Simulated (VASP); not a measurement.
# Atoms in Cs₂AgBiBr₆

Cs₂AgBiBr₆, monoclinic, space group C2 (No. 5), with a = 13.913 Å, b = 8.032 Å, c = 8.034 Å and β = 125.2°. This is the relaxed structure, by PBE with D3 dispersion in VASP.

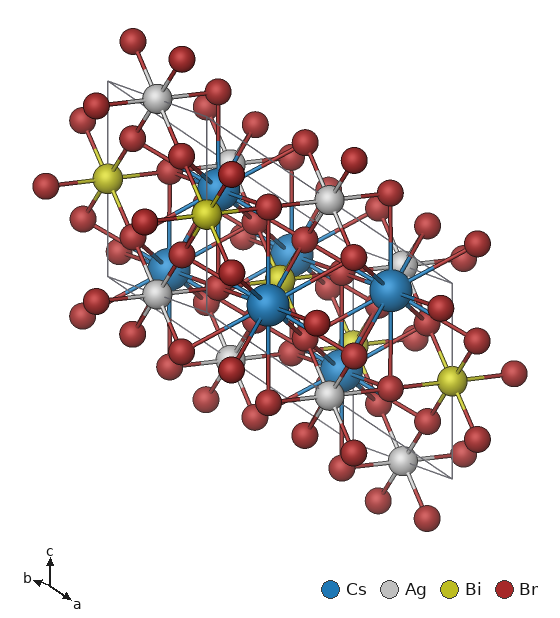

The frame is the conventional cell. Atoms beyond the cell are drawn where they complete the neighbours of those inside.

Around each Cs lie twelve Br, at the corners of a cuboctahedron, 4.01–4.03 Å away. Around each Ag lie six Br, at the corners of a regular octahedron, 2.82 Å away. Each Bi has six Br neighbours, 2.86 Å away, at the corners of a regular octahedron. The CsBr₁₂ cuboctahedra share faces and corners with one another. No two AgBr₆ octahedra have an atom in common. Each Br is bound to one Ag, one Bi and four Cs. The bonds link all atoms into one three-dimensional net.

With 2 formula units in a cell of 733.2 Å³ the density is 4.81 g/cm³.

The run (VASP, cell relaxation, PBE with dispersion, Cs2AgBiBr6, 10 atoms, k-mesh 4×4×4, cutoff 400 eV) took 3.1 min on 4 MPI ranks of AMD EPYC 7R43 (Zen 3), shared host.
